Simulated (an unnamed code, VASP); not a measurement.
## Rb11Pt6F36 (V_Rb): VASP beside the unnamed code

Aim: how closely do two programs agree when they are given the same cell, functional and k mesh? The structure shown is the end of the VASP relaxation below.

Program: the unnamed code. Level of theory: plane waves, with VASP 6.6.1 beside it; single point at PBEsol. Results are calculated unless marked as measured.

**1. Set-up**

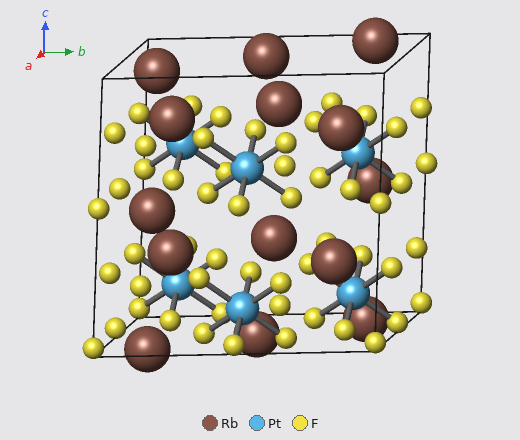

The cell as given, slightly off an axis (rubidium brown, platinum blue, fluorine yellow). Some periodic images of atoms are drawn too.

The cell holds 53 atoms: 11 Rb, 6 Pt and 36 F. Its edges and angles: a = 10.332 Å, b = 10.332 Å, c = 9.595 Å, α = 90.0°, β = 90.0°, γ = 120.0°. It derives from Rb2PtF6 (Rb2PtF6 (P-3m1)). Nearest the centre at fractional (0.333, 0.333, 0.355): F34 at 3.03 Å, F28 at 3.03 Å, F30 at 3.04 Å, F25 at 3.09 Å, F20 at 3.09 Å, F21 at 3.09 Å, F22 at 3.09 Å, F18 at 3.10 Å. The cell carries charge −1.

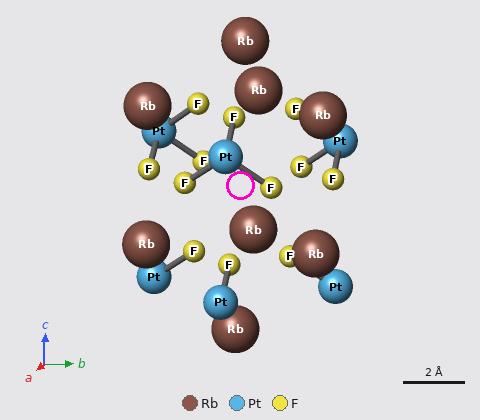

The atoms within 5 Å of the centre. A ring marks the centre wherever it is empty.

**2. VASP: relaxation, PBEsol**

This run makes the geometry at which the two programs are then compared.

Lines of VASP's logs that name or quote its potential files are left out.

Input file INCAR:

```
SYSTEM = Rb11Pt6F36
PREC = Normal
ENCUT = 400
EDIFF = 1E-05
NELM = 120
ISMEAR = 0
SIGMA = 0.05
LREAL = Auto
ALGO = Fast
GGA = PS
NELECT = 390
LORBIT = 11
LWAVE = True
LCHARG = .FALSE.
NCORE = 4
IBRION = 2
NSW = 50
ISIF = 2
EDIFFG = -0.03
POTIM = 0.4
MAXMIX = 40
ISYM = 0
```

Input file POSCAR:

```
Rb11Pt6F36
1.0
    8.9481659758      5.1662259211      0.0000000000
   -8.9481658745      5.1662259199      0.0000000000
    0.0000000000      0.0000000000      9.5947041220
Rb Pt F
11 6 36
Direct
    0.0000000000      0.6666666700      0.3560587900
    0.6666666700      0.0000000000      0.3560587900
    0.0000000000      0.3333333300      0.1439412100
    0.3333333300      1.0000000000      0.1439412100
    0.6666666700      0.6666666600      0.1439412100
    0.0000000000      0.6666666700      0.8560587900
    0.3333333300      0.3333333400      0.8560587900
    0.6666666700      0.0000000000      0.8560587900
    0.0000000000      0.3333333300      0.6439412100
    0.3333333300      1.0000000000      0.6439412100
    0.6666666700      0.6666666600      0.6439412100
    0.0000000000      0.0000000000      0.0000000000
    0.3333333300      0.6666666700      0.0000000000
    0.6666666700      0.3333333300      0.0000000000
    0.0000000000      0.0000000000      0.5000000000
    0.3333333300      0.6666666700      0.5000000000
    0.6666666700      0.3333333300      0.5000000000
    0.9899705200      0.1579398000      0.3889922500
    0.3333333300      0.8255463800      0.3895387200
    0.6669881200      0.4854341500      0.3883580500
    0.1797556400      0.5062402900      0.3916119300
    0.5021401700      0.1705301100      0.3900623300
    0.8411202800      0.8411202800      0.3895387200
    0.1560158900      0.9973777100      0.3892314500
    0.4924764400      0.6666099300      0.3879556800
    0.8255463800      0.3333333300      0.3895387200
    0.0000000000      0.8411202800      0.1104612800
    0.3316951800      0.5032012900      0.1133205700
    0.6666666700      0.1744536200      0.1104612800
    0.1597624500      0.1595810700      0.1073902500
    0.4922130500      0.8255463800      0.1104612800
    0.8255463800      0.4922130500      0.1104612800
    0.1744536200      0.6666666700      0.1104612800
    0.5086118800      0.3368766400      0.1112537400
    0.8411202800      0.0000000000      0.1104612800
    0.0000000000      0.1588797200      0.8895387200
    0.3333333300      0.8255463800      0.8895387200
    0.6666666700      0.4922130500      0.8895387200
    0.1744536200      0.5077869500      0.8895387200
    0.5077869500      0.1744536200      0.8895387200
    0.8411202800      0.8411202800      0.8895387200
    0.1588797200      0.0000000000      0.8895387200
    0.4922130500      0.6666666700      0.8895387200
    0.8255463800      0.3333333300      0.8895387200
    0.0000000000      0.8411202800      0.6104612800
    0.3309887900      0.5082742800      0.6074896500
    0.6666666700      0.1744536200      0.6104612800
    0.1611676300      0.1562829600      0.6102927500
    0.4922130500      0.8255463800      0.6104612800
    0.8255463800      0.4922130500      0.6104612800
    0.1744536200      0.6666666700      0.6104612800
    0.5051435300      0.3337088800      0.6155494000
    0.8411202800      0.0000000000      0.6104612800
```

Input file KPOINTS:

```
Automatic mesh
0
Gamma
2 2 1
0 0 0
```

Potentials, in the order of the species: Rb_pv, Pt and F (PBE family, release 64).

Command:

```
> mpirun -np 4 vasp_std
```

Numbers of over 12 decimals in the logs are rounded to 6 here.

The program printed:

```text
[banner, memory and clock lines left out]
running    4 mpi-ranks, on    1 nodes
[...]
|                                                                             |
|               ----> ADVICE to this user running VASP <----                  |
|                                                                             |
|     You enforced a specific xc type in the INCAR file but a different       |
|     [... a line on the potential file left out ...]
|     I HOPE YOU KNOW WHAT YOU ARE DOING!                                     |
|                                                                             |

 LDA part: xc-table for (Slater+PW92), standard interpolation
 POSCAR, INCAR and KPOINTS ok, starting setup
[...]
entering main loop
       N       E                     dE             d eps       ncg     rms          rms(c)
DAV:   1     0.304713186651E+04    0.30471E+04   -0.17297E+05  1872   0.129E+03
DAV:   2     0.189147012789E+02   -0.30282E+04   -0.29182E+04  2192   0.362E+02
[...]
RMM:  16    -0.235613405686E+03    0.12690E-05   -0.15408E-05  1150   0.623E-03
   1 F= -.23561341E+03 E0= -.23561341E+03  d E =-.235613E+03
[... from here on, the cycles between the ionic steps are left out ...]
   2 F= -.23559791E+03 E0= -.23559791E+03  d E =0.154973E-01
  33 F= -.23603926E+03 E0= -.23603926E+03  d E =-.696726E-03
  34 F= -.23604047E+03 E0= -.23604047E+03  d E =-.190322E-02
  35 F= -.23604059E+03 E0= -.23604059E+03  d E =-.202441E-02
  36 F= -.23604154E+03 E0= -.23604154E+03  d E =-.951979E-03
  37 F= -.23604205E+03 E0= -.23604205E+03  d E =-.145863E-02
  38 F= -.23604268E+03 E0= -.23604268E+03  d E =-.637464E-03
  39 F= -.23604352E+03 E0= -.23604352E+03  d E =-.147016E-02
  40 F= -.23604415E+03 E0= -.23604415E+03  d E =-.631726E-03
  41 F= -.23604531E+03 E0= -.23604531E+03  d E =-.179831E-02
  42 F= -.23604547E+03 E0= -.23604547E+03  d E =-.195486E-02
  43 F= -.23604580E+03 E0= -.23604580E+03  d E =-.331835E-03
  44 F= -.23604595E+03 E0= -.23604595E+03  d E =-.478510E-03
  45 F= -.23604616E+03 E0= -.23604616E+03  d E =-.214635E-03
 trial-energy change:   -0.000215  1 .order   -0.000190   -0.000223   -0.000156
 step:   1.4429(harm=  1.4429)  dis= 0.00243  next Energy=  -236.046322 (dE=-0.372E-03)
 reached required accuracy - stopping structural energy minimisation
 writing wavefunctions
```

Parts of OUTCAR (step 2):

```text
  Total      -35.4073455    -35.5442214    -35.3245380     -0.0038641     -0.0004272     -0.0005671
  in kB      -63.9491750    -64.1963864    -63.7996164     -0.0069790     -0.0007715     -0.0010242
  external PRESSURE =     -63.9817259 kB  Pullay stress =       0.0000000 kB

 POSITION                                       TOTAL-FORCE (eV/Angst)
 -----------------------------------------------------------------------------------
      2.98422      8.60480      3.39756        -0.002141      0.002351      0.012994
     -2.98298      8.60524      3.40292         0.000682      0.001870      0.007939
     -2.82209      1.81126      1.49960        -0.013358     -0.009404     -0.005183
      2.82198      1.81351      1.50032         0.014255     -0.011042     -0.006475
     -0.00091      6.70313      1.50046         0.001298      0.013806     -0.006154
      2.98476      8.60740      8.21776        -0.003689      0.001222     -0.011400
      0.00036      3.44411      8.21229         0.000764     -0.002962     -0.004682
     -2.98410      8.60698      8.22097         0.002900      0.001906     -0.014875
     -2.92148      1.75150      6.11264         0.003077      0.001794      0.003399
      2.92336      1.75065      6.11162        -0.004999      0.004398      0.005832
      0.00087      6.81605      6.11512        -0.001466     -0.002824     -0.000335
      0.00045     10.28139      9.55964        -0.001211      0.003544     -0.000625
     -3.02639      5.18855      9.56393         0.007082     -0.004100      0.003383
      3.02721      5.19010      9.56659        -0.006983     -0.003656      0.001961
[...]
-----------------------------------------------------------------------------------
    total drift:                                0.002993      0.007938     -0.139567

  FREE ENERGIE OF THE ION-ELECTRON SYSTEM (eV)
  ---------------------------------------------------
  free  energy   TOTEN  =      -236.0461646533 eV

  energy  without entropy=     -236.0461646533  energy(sigma->0) =     -236.04616465

 reached required accuracy - stopping structural energy minimisation

[... 1 further part left out ...]
```

[end of part 1 of 2]

[Lines on the potential files, build, host, timing and source positions are cut from VASP's logs without a mark.]

[Logs are printed without paths, hosts, clocks, repeated set-up lines and the standing remarks that a program may print on its own settings, such as how far it seeks lower states.]

[Hosts, paths, dates, database ids (printed as entryN), source tags and the programs' standing remarks are cut or masked in the printed files.]
